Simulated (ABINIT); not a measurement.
# TlBr: electron bands

TlBr, cubic, space group Fm3̄m (No. 225), with a = 6.684 Å. These bands were taken from an LDA calculation by ABINIT (a plane-wave cutoff of 925 eV). Dots are the computed points. Zero is the top of the valence band.

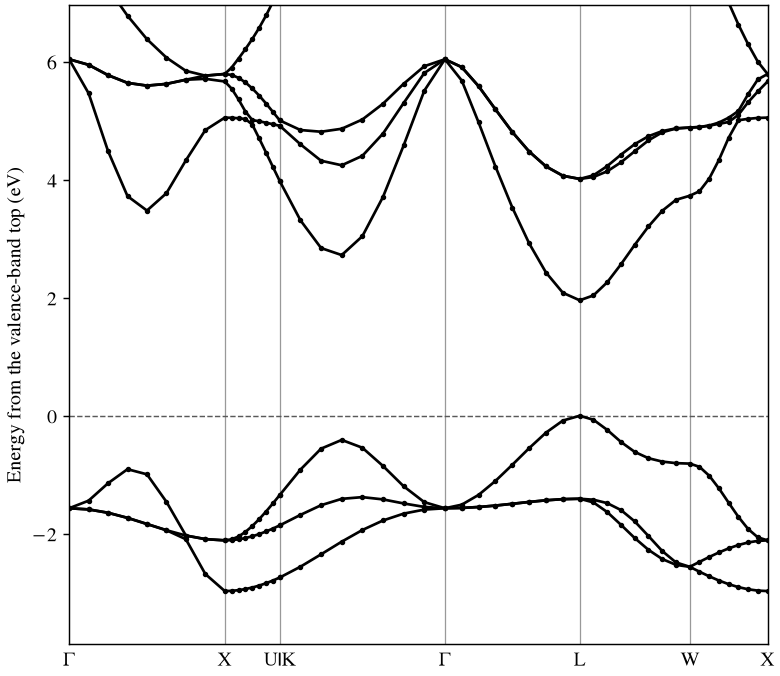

Both band edges lie at L on this path. The gap is 1.96 eV and direct on this path, to within 0.01 eV. The uppermost set of filled bands, three in number, spans 3.0 eV on these lines. LDA as a rule gives too small a gap, so the measured one is probably larger. Spin–orbit coupling is left out; with Tl in the crystal it would split and shift some of these bands, gaps included. This is not the usual form of TlBr, which has the space group Pm3̄m.

Wall times in the study that this comes from, which may hold more runs than are used here (ABINIT, LDA, TlBr, 2 atoms, cutoff 34 Ha), all on 4 MPI ranks of Intel Xeon Platinum 8259CL at 2.50GHz (Skylake/Cascade Lake), shared host:

| run | k-mesh | wall time |
| --- | --- | --- |
| SCF | 6×6×6 | 44 s |
| bands | – | 66 s |

Each time is that of one step. Some steps read the files of earlier runs, which need not all be listed here.
